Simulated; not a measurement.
# CO₂: the ¹⁷O central transition at 7.05 and 14.1 T

CO₂ (space group Cmce, No. 64). The field gradients at the nuclei come from an LDA calculation by the program. ¹⁷O has spin 5/2. Drawn is its central transition under fast spinning, to second order in the quadrupolar coupling, with 1.7 ppm of broadening; dotted lines mark the isotropic shift.

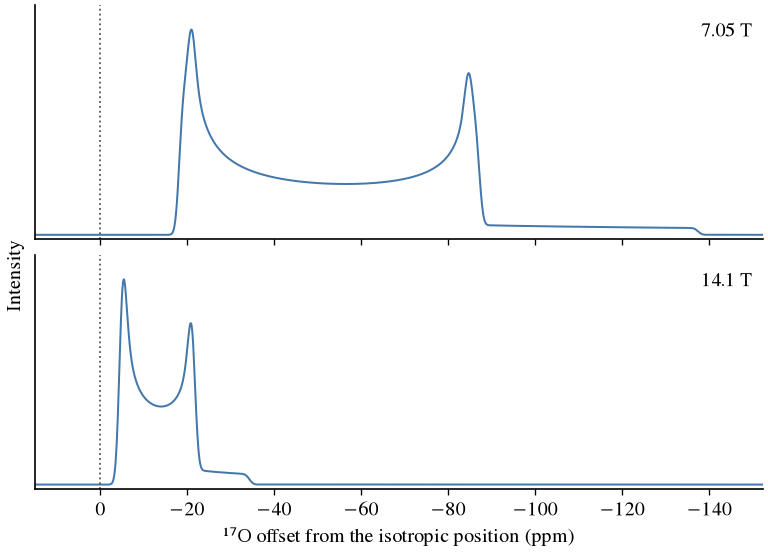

```
site       neighbours  atoms in the computed cell  C_Q (MHz)     η
   O  one C at 1.16 Å                           4       3.90  0.04
```

One site gives one such line: its steps and horns come from crystallites in all orientations, not from several sites. The second-order effect pulls the line to the right of its isotropic position, the centre of gravity of O by 55.0 ppm at 7.05 T and by 13.7 ppm at 14.1 T. In ppm it falls with the square of the field, so the line also narrows by the same factor, 4.0. CO₂ is solid only when cold or compressed.

Cost of the run (SCF and fields at the nuclei, LDA, CO2, 6 atoms, k-mesh 5×5×3, cutoff 420 eV): 0.81 s of wall time on 2 threads of Arm Neoverse V2, shared host.
